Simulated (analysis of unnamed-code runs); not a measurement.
# Cd_Al in Al₂O₃: formation energy and charge states

Cd on an Al site (Cd_Al) in Al₂O₃ (R3̄c), in a supercell of 80 atoms, by PBEsol in Quantum ESPRESSO. Formation energies are given with chemical potentials of the pure elements. For Al that is the Al-rich limit. Other conditions shift all charge states alike, by an amount that depends on the compounds of Cd too. Each straight piece belongs to one charge state, whose charge is the slope; dots mark the transition levels.

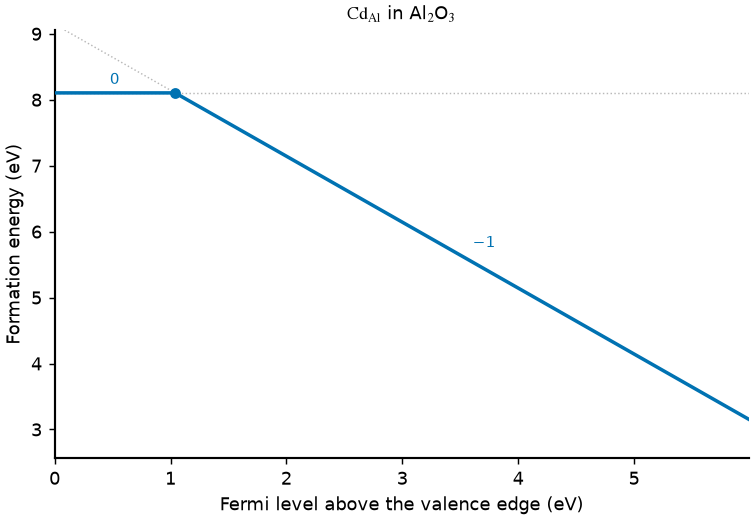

From the valence edge to the conduction edge the lowest charge state goes 0 → −1. The transition level is ε(0/−1) = 1.04 eV above the valence edge.

Charge states from 0 to −1 were run. The corrections for finite cell size reach 0.09 eV. The gap of 5.99 eV is that of PBEsol, which is as a rule too small; with a hybrid functional levels can move by an eV or more too. The chemical potential of Cd is that of the pure element; where a compound with the host's elements holds it more firmly, the true limit is lower, which raises all these energies alike and leaves the levels alone.

Values given without a source come from calculations.

Wall times in the study that this comes from, which may hold more runs than are used here (Quantum ESPRESSO's pw.x and pp.x, relaxation of atoms and post-processing, Al31CdO48, 80 atoms, cutoff 544.2 eV), all on 4 MPI ranks of Arm Neoverse V2, shared host:

| level | charge | wall time |
| --- | --- | --- |
| PBEsol | -1 | 15 min |
| PBEsol, spin-polarised | 0 | 24 min |
